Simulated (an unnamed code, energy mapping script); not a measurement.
**EuZn2As2: exchange couplings from total energies**

Aim: the exchange couplings of EuZn2As2 from the energies of a few collinear orders, and the ordering temperature that they give.

Method: PBE with U = 6 eV on Eu f, ortho-atomic projectors; plane waves, U on orthogonalised atomic orbitals unless named otherwise, collinear spin, no spin–orbit coupling, in the unnamed code.

**1. Set-up**

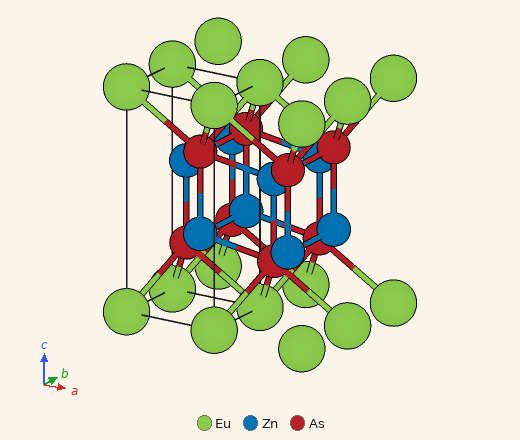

Start, viewed slightly off an axis; europium green, zinc blue, arsenic red. 2×2×1 cells are drawn. Bonds to atoms that aren't drawn are left out. Some periodic images of atoms are drawn too.

The cell comes from a database of computed structures, and need not be the one that the compound takes in experiment.

A Hubbard U penalises fractional filling of the shell. It raises the cost of virtual hops to the neighbours, so couplings that rest on such hops usually weaken.

**2. A first run with parallel moments**

One run in the crystal's own cell, under PBE with U = 5.4 eV on Eu f, ortho-atomic projectors, shows which elements keep a moment. Transition or f elements with 0.3 μB or more enter the spin model; moments induced on other atoms do not.

Contents of input.yaml:

```yaml
crystal:
  lattice:
    - [4.207007071, 0.0, 0.0]
    - [-2.103503536, 3.643374997, 0.0]
    - [0.0, 0.0, 7.087597453]
  atoms:
    - { symbol: Eu, position: [0.0, 0.0, 0.0], spin: 7.0 }
    - { symbol: Zn, position: [0.666666667, 0.333333333, 0.36750673] }
    - { symbol: Zn, position: [0.333333333, 0.666666667, 0.63249327] }
    - { symbol: As, position: [0.666666667, 0.333333333, 0.73305313] }
    - { symbol: As, position: [0.333333333, 0.666666667, 0.26694687] }
magnetization:
  spin_polarized: true
kpoints:
  mp_grid: { grid: [8, 8, 5] }
hamiltonian:
  xc: pbe
  hubbard:
    sites: [{ species: Eu, l: f, u_eff: 5.4 }]
    projectors: ortho-atomic
scf:
  occupations: { method: fermi_dirac, width: 0.1 }
output:
  eigenvalues: true
```

On the command line:

```
$ dft run input.yaml --threads 4 --pin off --max-ram 8192MiB --backend cpu --events-out ev --progress --plain --runs-dir out
```

Numbers of over 12 decimals in the logs are rounded to 6 here.

The log of the run:

```text
Engine: dft, aarch64-unknown-linux-gnu
Pseudopotentials: kind: paw
Pseudopotential: Eu, paw, valence charge 17, recommended cutoff 420 eV (normal), Eu.paw
Pseudopotential: Zn, paw, valence charge 12, recommended cutoff 420 eV (normal), Zn.paw
Pseudopotential: As, paw, valence charge 15, recommended cutoff 420 eV (normal), As.paw
Functional definition: PBE
  parameter kappa = 0.804
  parameter beta = 0.066725
  exchange = pbe_x(kappa = kappa, mu = beta*pi^2/3)
  correlation = pbe_c(beta = beta)
Crystal: 5 atoms, lattice volume = 108.637 Å³
Basis set: ecut = 420 eV, 2081 PW (Γ)
Bands: 49, of which v1, the nominal top of the filled ones, is band 36 counted from 1 (35 counted from 0)
Symmetry: 12 space group operations
Space group: P-3m1 (ITA 164), of the structure as read, at distance tolerance 4.8e-5 Å
Magnetic group: BNS 164.85 (UNI 1315), of the structure as read, at distance tolerance 4.8e-5 Å
k-points: 40 of 320
Non-local potential: Eu, projectors of the file, l = 0: 3, l = 1: 2, l = 2: 2, l = 3: 3
Non-local potential: Zn, projectors of the file, l = 0: 2, l = 1: 2, l = 2: 3, l = 3: 1
Non-local potential: As, projectors of the file, l = 0: 2, l = 1: 2, l = 2: 3, l = 3: 1
PAW form: soft (Blöchl's): semilocal exchange-correlation on the pseudo side does not see the compensation charge
PAW one-centre angular grid: Eu, 590 points (default); XC on 64 Gauss nodes
PAW one-centre angular grid: Zn, 590 points (default); XC on 64 Gauss nodes
PAW one-centre angular grid: As, 590 points (default); XC on 64 Gauss nodes
Initial density: superposition of atomic densities (chi_scale 0.1, normalization cell, long waves kept (reshape's long-wave potential 0.12 eV rms))
Initial wavefunctions: pseudopotential atomic-orbital guess
Functional: x = pbe(κ = 0.804, μ = 0.219515), c = pbe(β = 0.066725)
SCF iter   1: F=—  HF=-25118.593119 eV  |F-HF|=—  |Δ(HF+E_count)|=         —  Δρ=4.23e-2 (↑4.23e-2 ↓2.58e-2)  dr2=2.90e0  dr2_m=5.53e-1  M=6.986 μB ∫|m|=7.123 μB  β_m=0.30  ethr=3.10e-3  ⟨swp⟩=6.1  Hψ=16095  notcnv=0  defer=18
preconditioner: auto → Kerker (q_TF=auto, 2.542 Å⁻¹)  [metal: Δε(μ)=0.024 eV  Ē_g=11.914 eV  σ=0.100 eV  W_gap=0.06  n_scr=34 (ndim 8)  ℏωp=24.9 eV  f_vac=0.011  D(μ)=0.41/eV (n_scr^D=0)]
spin=Collinear: Kerker preconditioning applied to the charge; magnetization (m = ρ↑ − ρ↓) channel mixes plain (no charge-response kernel on spin).
SCF iter   2: F=—  HF=-25118.850242 eV  |F-HF|=—  |Δ(HF+E_count)|=   2.57e-1  Δρ=2.70e-2 (↑2.70e-2 ↓1.82e-2)  dr2=1.44e0  dr2_m=2.35e-1  M=6.991 μB ∫|m|=7.146 μB  β_m=0.49  ethr=3.10e-3  ⟨swp⟩=3.1  Hψ=6613  notcnv=0
[...]
SCF iter   5: F=—  HF=-25119.933010 eV  |F-HF|=—  |Δ(HF+E_count)|=   2.33e-5  Δρ=2.81e-5 (↑2.81e-5 ↓2.13e-5)  dr2=5.24e-6  dr2_m=5.42e-8  M=6.993 μB ∫|m|=7.184 μB  β_m=0.83  ethr=1.64e-7  ⟨swp⟩=1.9  Hψ=4460  notcnv=0
SCF iter   6: F=—  HF=-25119.933010 eV  |F-HF|=—  |Δ(HF+E_count)|=   4.29e-7  Δρ=2.87e-5 (↑2.87e-5 ↓2.81e-5)  dr2=2.96e-6  dr2_m=5.95e-10  M=6.993 μB ∫|m|=7.184 μB  β_m=0.65  ethr=7.38e-9  ⟨swp⟩=2.0  Hψ=5873  notcnv=0
SCF iter   7: F=—  HF=-25119.933009 eV  |F-HF|=—  |Δ(HF+E_count)|=   1.57e-6  Δρ=8.12e-6 (↑8.12e-6 ↓6.35e-6)  dr2=3.40e-7  dr2_m=1.54e-8  M=6.993 μB ∫|m|=7.184 μB  β_m=0.77  ethr=4.17e-9  ⟨swp⟩=2.0  Hψ=5405  notcnv=0
SCF iter   8: F=—  HF=-25119.933009 eV  |F-HF|=—  |Δ(HF+E_count)|=   3.45e-8  Δρ=4.97e-6 (↑4.97e-6 ↓3.27e-6)  dr2=1.42e-7  dr2_m=4.15e-9  M=6.993 μB ∫|m|=7.184 μB  β_m=0.89  ethr=4.79e-10  ⟨swp⟩=2.0  Hψ=5257  notcnv=0
SCF iter   9: F=-25119.933009 eV  HF=-25119.933009 eV  |F-HF|=1.35e-8  |Δ(HF+E_count)|=   4.82e-8  Δρ=1.91e-6 (↑1.91e-6 ↓1.16e-6)  dr2=1.11e-8  dr2_m=7.16e-10  M=6.993 μB ∫|m|=7.184 μB  ethr=1.41e-10  ⟨swp⟩=4.5  Hψ=11067  notcnv=0
SCF 1 converged in 9 iterations: F = -25119.933009 eV  dr2 = 1.11e-8
[...]
SCF converged after 18 iterations (9 of them in the search for the orbital order of the open f shells)
Magnetization: 6.9927 μB (38.9964 up, 32.0036 down)
Absolute magnetization: 7.1827 μB (∫|ρ↑−ρ↓|, with the PAW one-centre terms)
Spin contamination: 0.0242 ħ² per cell (⟨S²⟩ above its minimum at these occupations)
Per-site moments (μB) at R_I (Å): [(6.890471, 1.270028), (-0.00566329, 1.044172), (-0.00566329, 1.044172), (-0.026511, 1.044172), (-0.026511, 1.044172)]
Free energy (F): -25119.933009 eV
Harris-Foulkes:  -25119.933009 eV  (|F-HF|=1.35e-8)
Internal energy: -25119.926796 eV  (E = F + TS)
E sigma→0 (E₀):  -25119.929902 eV
Entropy (-TS):   -0.006213 eV (-1.243 meV/atom)
Fermi energy:    10.668124 eV
--- Per-component energies (eV) ---
  E_band       = -376.888959
  E_kinetic    = 821.598488
  E_local      = -8779.764919  (includes V_loc(G=0)·N_el)
  E_nonlocal   = 364.996370
  E_hartree    = 4128.215272
  E_xc         = -611.356805
  E_vxc        = -467.227228  (∫ρ·V_xc dr)
  E_hubbard    = 0.176542  (on-site DFT+U / exact-exchange correction)
  E_vhub       = -18.435697  (the Hubbard potential's part of the band-sum identity)
  E_paw        = -13716.444006  (= ΣΔE_a)
  E_vpaw       = -554.485576  (= ΣTr[D̂ρ^β])
  E_aug_tail   = -0.000645  (compensation charges beyond the density's cutoff)
  E_ewald      = -7327.347093
  E_smearing   = -0.006213  (= −TS)
  E_closure    = -0.000000  (closes the sum)
  Σ components = -25119.933009   (vs F -25119.933009, Δ=0.00e0)
--- Band table (eV; the first three rows and the last of 80) ---
  k-point 0 ↑: bands = [... 32 lower, 8.9338, 9.0108, 9.0108, 9.0870, 10.6167, 10.7503, 10.7503, 11.0346, ... 9 higher]
  k-point 1 ↑: bands = [... 32 lower, 9.0109, 9.0771, 9.0771, 9.0870, 9.7727, 10.4999, 10.4999, 10.8195, ... 9 higher]
  k-point 2 ↑: bands = [... 32 lower, 9.0135, 9.0870, 9.1674, 9.3645, 9.3645, 10.0636, 10.0636, 10.7244, ... 9 higher]
  k-point 39 ↓: bands = [... 32 lower, 12.4558, 12.9135, 14.2462, 14.7087, 15.1599, 15.6369, 16.2616, 16.7720, ... 9 higher]
Occupation matrices written to <dir>
```

Run time: 22 s. Hardware: 4 threads of Arm Neoverse V1, shared host; peak memory 0.69 GiB.

Spin moment in the sphere by atom:

```
atom  spin moment in the sphere (μB)
 Eu1                            6.89
 Zn2                           -0.01
 Zn3                           -0.01
 As4                           -0.03
 As5                           -0.03
```

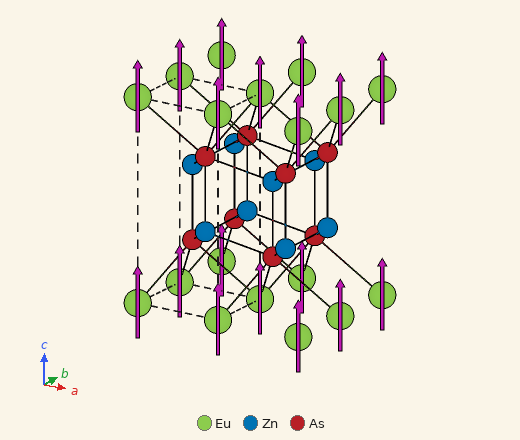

Spin moment in the sphere as arrows, the longest 6.89 μB. Up and down stand for the sign. Arrows give size and sign along the axis of quantisation, drawn up and down the page. Bonds to atoms that aren't drawn are left out. 2×2×1 cells are drawn. Some periodic images of atoms are drawn too.

The run ends ferromagnetic; Eu carries the moments.

**3. Seed run in the crystal's own cell**

A corrected shell can settle in several orbital fillings. One parallel run, with an occupation width a fifth wider than the orders use, therefore is to supply the occupation matrices. All orders start from them.

Edit input.yaml of step 2 so:

```diff
@@ -18,6 +18,6 @@
   hubbard:
-    sites: [{ species: Eu, l: f, u_eff: 5.4 }]
+    sites: [{ species: Eu, l: f, u_eff: 6.0 }]
     projectors: ortho-atomic
 scf:
-  occupations: { method: fermi_dirac, width: 0.1 }
+  occupations: { method: fermi_dirac, width: 0.12 }
 output:
```

The log of the run:

```text
[...]
Crystal: 5 atoms, lattice volume = 108.637 Å³
Basis set: ecut = 420 eV, 2081 PW (Γ)
Bands: 49, of which v1, the nominal top of the filled ones, is band 36 counted from 1 (35 counted from 0)
Symmetry: 12 space group operations
[...]
k-points: 40 of 320
[...]
SCF iter   1: F=—  HF=-25118.514053 eV  |F-HF|=—  |Δ(HF+E_count)|=         —  Δρ=4.41e-2 (↑4.41e-2 ↓2.58e-2)  dr2=3.11e0  dr2_m=5.82e-1  M=6.987 μB ∫|m|=7.135 μB  β_m=0.30  ethr=3.10e-3  ⟨swp⟩=6.0  Hψ=16015  notcnv=0  defer=33
[...]
SCF iter   7: F=-25119.915594 eV  HF=-25119.915594 eV  |F-HF|=6.26e-8  |Δ(HF+E_count)|=   2.68e-9  Δρ=3.46e-6 (↑3.46e-6 ↓3.17e-6)  dr2=3.91e-8  dr2_m=6.81e-10  M=6.994 μB ∫|m|=7.187 μB  ethr=1.41e-10  ⟨swp⟩=4.4  Hψ=11257  notcnv=0
SCF 1 converged in 7 iterations: F = -25119.915594 eV  dr2 = 3.91e-8
[...]
SCF converged after 17 iterations (10 of them in the search for the orbital order of the open f shells)
Magnetization: 6.9938 μB (38.9969 up, 32.0031 down)
Absolute magnetization: 7.1862 μB (∫|ρ↑−ρ↓|, with the PAW one-centre terms)
[...]
Per-site moments (μB) at R_I (Å): [(6.895950, 1.270028), (-0.00589856, 1.044172), (-0.00589856, 1.044172), (-0.026625, 1.044172), (-0.026625, 1.044172)]
Free energy (F): -25119.915594 eV
[...]
Internal energy: -25119.905642 eV  (E = F + TS)
E sigma→0 (E₀):  -25119.910618 eV
Entropy (-TS):   -0.009953 eV (-1.991 meV/atom)
Fermi energy:    10.655151 eV
[...]
--- Band table (eV; the first three rows and the last of 80) ---
  k-point 0 ↑: bands = [... 32 lower, 8.7637, 8.8392, 8.9078, 8.9078, 10.6082, 10.7215, 10.7215, 11.0067, ... 9 higher]
  k-point 1 ↑: bands = [... 32 lower, 8.7644, 8.8392, 9.0520, 9.0520, 9.7191, 10.4677, 10.4677, 10.8109, ... 9 higher]
  k-point 2 ↑: bands = [... 32 lower, 8.7661, 8.8392, 8.9626, 9.3539, 9.3539, 10.0145, 10.0145, 10.7233, ... 9 higher]
  k-point 39 ↓: bands = [... 32 lower, 12.4586, 12.9162, 14.2514, 14.7156, 15.1677, 15.6462, 16.2712, 16.7848, ... 9 higher]
Occupation matrices written to <dir>
```

Run time: 22 s. Hardware: 4 threads; peak memory 0.69 GiB.

This step gave:

```
final state                       : ferromagnetic
electrons in the corrected shells : 6.962 e
largest moment                    : 6.896 μB
```

**4. Run 1 (parallel; cell A, 10 atoms)**

Each cell gets its own parallel run on the same mesh, so that most of the mesh error cancels in the differences.

Contents of input.yaml:

```yaml
crystal:
  lattice:
    - [-4.207007071, 0.0, 0.0]
    - [0.0, 0.0, -7.087597453]
    - [1.0e-09, -7.286749994, 0.0]
  atoms:
    - { symbol: Eu, position: [0.5, 0.0, 0.5], spin: 7.0 }
    - { symbol: Eu, position: [0.0, 0.0, 0.0], spin: 7.0 }
    - { symbol: Zn, position: [0.0, 0.63249327, 0.333333334] }
    - { symbol: Zn, position: [0.499999999, 0.63249327, 0.833333334] }
    - { symbol: Zn, position: [0.500000001, 0.36750673, 0.166666666] }
    - { symbol: Zn, position: [0.0, 0.36750673, 0.666666666] }
    - { symbol: As, position: [0.0, 0.26694687, 0.333333334] }
    - { symbol: As, position: [0.499999999, 0.26694687, 0.833333334] }
    - { symbol: As, position: [0.500000001, 0.73305313, 0.166666666] }
    - { symbol: As, position: [0.0, 0.73305313, 0.666666666] }
magnetization:
  spin_polarized: true
kpoints:
  mp_grid: { grid: [7, 5, 4] }
hamiltonian:
  xc: pbe
  hubbard:
    sites:
      - { species: Eu, l: f, u_eff: 6.0 }
      - { site: 0, l: f, u_eff: 6.0, starting_ns: [{ spin: up, occupation_matrix: eu1_major }, { spin: down, occupation_matrix: eu1_minor }] }
      - { site: 1, l: f, u_eff: 6.0, starting_ns: [{ spin: up, occupation_matrix: eu1_major }, { spin: down, occupation_matrix: eu1_minor }] }
    projectors: ortho-atomic
    occupation_matrices:
      eu1_major:
        matrix:
          - [0.995, 0.0, 0.0, 0.0, 0.0, 0.0, 0.001]
          - [0.0, 0.992, 0.0, 0.0, -0.002, 0.0, 0.0]
          - [0.0, 0.0, 0.992, -0.002, 0.0, 0.0, 0.0]
          - [0.0, 0.0, -0.002, 0.992, 0.0, 0.0, 0.0]
          - [0.0, -0.002, 0.0, 0.0, 0.992, 0.0, 0.0]
          - [0.0, 0.0, 0.0, 0.0, 0.0, 0.995, 0.0]
          - [0.001, 0.0, 0.0, 0.0, 0.0, 0.0, 0.992]
      eu1_minor:
        matrix:
          - [0.002, 0.0, 0.0, 0.0, 0.0, 0.0, -0.001]
          - [0.0, 0.001, 0.0, 0.0, 0.0, 0.0, 0.0]
          - [0.0, 0.0, 0.001, 0.0, 0.0, 0.0, 0.0]
          - [0.0, 0.0, 0.0, 0.003, 0.0, 0.0, 0.0]
          - [0.0, 0.0, 0.0, 0.0, 0.003, 0.0, 0.0]
          - [0.0, 0.0, 0.0, 0.0, 0.0, 0.001, 0.0]
          - [-0.001, 0.0, 0.0, 0.0, 0.0, 0.0, 0.002]
scf:
  occupations: { method: fermi_dirac, width: 0.1 }
output:
  eigenvalues: true
  write_density: true
  write_potential: true
  elf: true
  volumetric_format: npy
```

The log of the run:

```text
[...]
Crystal: 10 atoms, lattice volume = 217.273 Å³
Basis set: ecut = 420 eV, 4205 PW (Γ)
Bands: 94, of which v1, the nominal top of the filled ones, is band 71 counted from 1 (70 counted from 0)
Symmetry: 8 space group operations
[...]
k-points: 44 of 140
[...]
Starting moments: Σ|m| = 14 μB on 2 of 10 sites
[...]
SCF iter   1: F=—  HF=-50238.787309 eV  |F-HF|=—  |Δ(HF+E_count)|=         —  Δρ=1.99e-1 (↑1.99e-1 ↓1.50e-1)  dr2=1.69e1  dr2_m=5.96e1  M=14.041 μB ∫|m|=15.254 μB  β_m=1.00  ethr=3.10e-3  ⟨swp⟩=6.0  Hψ=32441  notcnv=0  defer=5
[...]
SCF iter   2: F=—  HF=-50225.578991 eV  |F-HF|=—  |Δ(HF+E_count)|=    1.32e1  Δρ=3.96e-2 (↑3.96e-2 ↓1.89e-2)  dr2=7.14e0  dr2_m=1.21e0  M=14.002 μB ∫|m|=14.728 μB  β_m=1.00  ethr=3.10e-3  ⟨swp⟩=3.0  Hψ=21054  notcnv=0  defer=783
[...]
spin=Collinear: Resta preconditioning applied to the charge; magnetization (m = ρ↑ − ρ↓) channel mixes plain (no charge-response kernel on spin).
SCF iter   3: F=—  HF=-50229.507417 eV  |F-HF|=—  |Δ(HF+E_count)|=    3.93e0  Δρ=8.80e-3 (↑8.80e-3 ↓7.10e-3)  dr2=1.43e0  dr2_m=8.45e-3  M=13.996 μB ∫|m|=14.496 μB  β_m=1.00  ethr=3.10e-3  ⟨swp⟩=3.7  Hψ=15292  notcnv=0  defer=758
[...]
SCF iter  12: F=—  HF=-50239.814916 eV  |F-HF|=—  |Δ(HF+E_count)|=   1.61e-2  Δρ=9.84e-5 (↑9.84e-5 ↓7.98e-5)  dr2=4.79e-5  dr2_m=3.95e-6  M=13.984 μB ∫|m|=14.377 μB  β_m=0.30  ethr=6.34e-8  ⟨swp⟩=3.0  Hψ=15946  notcnv=0  defer=761
[...]
spin-set hold released at iteration 12 (settled: charge residual and site-moment steps within their bounds): the magnetisation degrees of freedom join the quasi-Newton model from the next iteration; the mixer history was flushed
SCF iter  13: F=—  HF=-50239.821990 eV  |F-HF|=—  |Δ(HF+E_count)|=   7.07e-3  Δρ=1.08e-4 (↑6.10e-5 ↓1.08e-4)  dr2=1.08e-5  dr2_m=1.28e-5  M=13.984 μB ∫|m|=14.376 μB  β_m=0.63  ethr=3.37e-8  ⟨swp⟩=2.0  Hψ=13756  notcnv=0  defer=761
[...]
SCF iter  17: F=-50239.829194 eV  HF=-50239.829194 eV  |F-HF|=9.28e-9  |Δ(HF+E_count)|=   1.60e-7  Δρ=3.28e-6 (↑3.11e-6 ↓3.28e-6)  dr2=4.15e-8  dr2_m=1.05e-8  M=13.984 μB ∫|m|=14.374 μB  ethr=7.04e-11  ⟨swp⟩=13.8  Hψ=39255  notcnv=0
SCF 1 converged in 17 iterations: F = -50239.829194 eV  dr2 = 4.15e-8
[...]
SCF converged after 17 iterations
Magnetization: 13.9843 μB (77.9922 up, 64.0078 down)
Absolute magnetization: 14.3719 μB (∫|ρ↑−ρ↓|, with the PAW one-centre terms)
[...]
Per-site moments (μB) at R_I (Å): [(6.895853, 1.270028), (6.895853, 1.270028), (-0.00599402, 1.044172), (-0.00599402, 1.044172), (-0.00599402, 1.044172), (-0.00599402, 1.044172), (-0.026728, 1.044172), (-0.026728, 1.044172), (-0.026728, 1.044172), (-0.026728, 1.044172)]
Free energy (F): -50239.829194 eV
[...]
Internal energy: -50239.817289 eV  (E = F + TS)
E sigma→0 (E₀):  -50239.823241 eV
Entropy (-TS):   -0.011906 eV (-1.191 meV/atom)
Fermi energy:    10.666129 eV
[...]
--- Specified on-site occupations, and those of the state reported ---
  electrons in the specified blocks: 13.9260 specified, 13.9252 found
  site 1 (l=f) ↓: largest change of an orbital's occupation 0.0008; electrons 0.0130 specified, 0.0117 found; spectral distance 0.0011
[...]
site 0 (l=f) ↑: largest change of an orbital's occupation 0.0006; electrons 6.9500 specified, 6.9509 found; spectral distance 0.0009
[...]
--- Band table (eV; the first three rows and the last of 88) ---
  k-point 0 ↑: bands = [... 67 lower, 8.7810, 8.7859, 8.7948, 8.8400, 8.8755, 8.9081, 8.9082, 9.0636, ... 19 higher]
  k-point 1 ↑: bands = [... 67 lower, 8.7677, 8.7854, 8.7910, 8.8140, 8.9613, 8.9906, 9.0366, 9.1632, ... 19 higher]
  k-point 2 ↑: bands = [... 67 lower, 8.7604, 8.7722, 8.7722, 8.9154, 8.9154, 9.0099, 9.0099, 9.6113, ... 19 higher]
  k-point 43 ↓: bands = [... 67 lower, 12.7648, 13.0782, 13.2033, 13.5625, 13.8660, 14.8370, 15.3855, 15.4465, ... 19 higher]
Occupation matrices written to <dir>
```

The job ended after 62 s (4 threads; peak memory 1.8 GiB).

Spin moment in the sphere by atom:

```
atom  spin moment in the sphere (μB)
 Eu1                            6.90
 Eu2                            6.90
 Zn3                           -0.01
 Zn4                           -0.01
 Zn5                           -0.01
 Zn6                           -0.01
 As7                           -0.03
 As8                           -0.03
 As9                           -0.03
As10                           -0.03
```

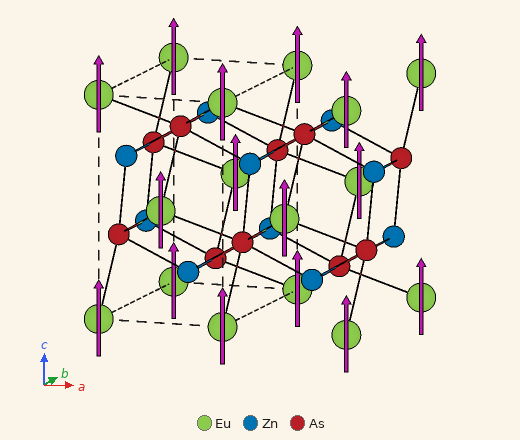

Spin moment in the sphere as arrows, the longest 6.90 μB. Up and down stand for the sign. Arrows give size and sign along the axis of quantisation, drawn up and down the page. 2×1×1 cells are drawn. Some periodic images of atoms are drawn too.

The run ends ferromagnetic.

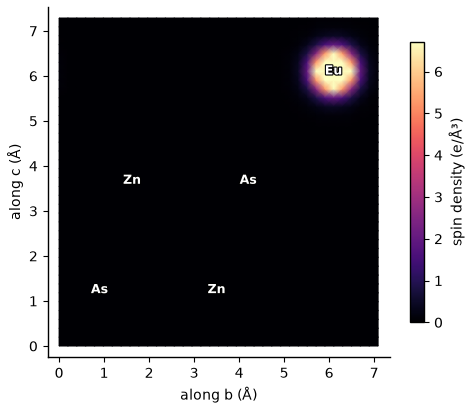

Spin density in the bc plane at fractional x = 0.000, with atoms of Eu and Zn and As within 0.2 Å of it. The map starts off the cell's origin, so that atoms lie inside it.

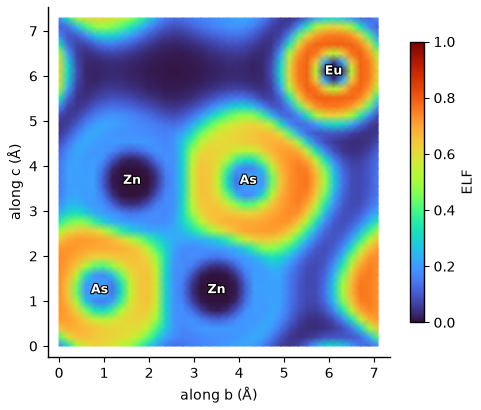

ELF in the bc plane at fractional x = 0.000, with atoms of Eu and Zn and As within 0.2 Å of it. It is the smooth field of the valence electrons, not physical close to the nuclei. The map starts off the cell's origin, so that atoms lie inside it.

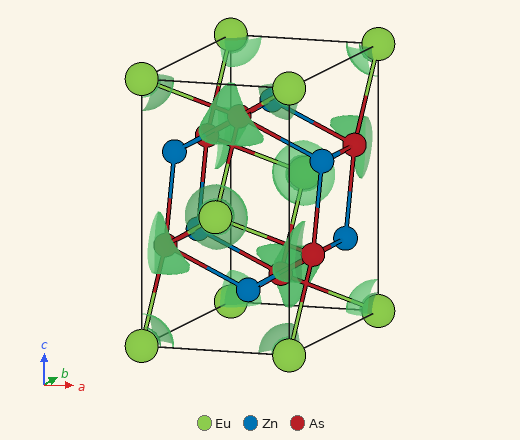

Surface of ELF = 0.72.

[end of part 1 of 3]

[Logs and program files are shortened in this print: banners, set-up blocks, solver, clock and traceback lines can be left out without a mark of their own.]

[Logs are printed without paths, hosts, clocks, repeated set-up lines and the standing remarks that a program may print on its own settings, such as how far it seeks lower states.]

[Hosts, paths, dates, database ids (printed as entryN), source tags and the programs' standing remarks are cut or masked in the printed files.]

[Where a cell is said to come from a database of computed structures, the database is the Materials Project.]
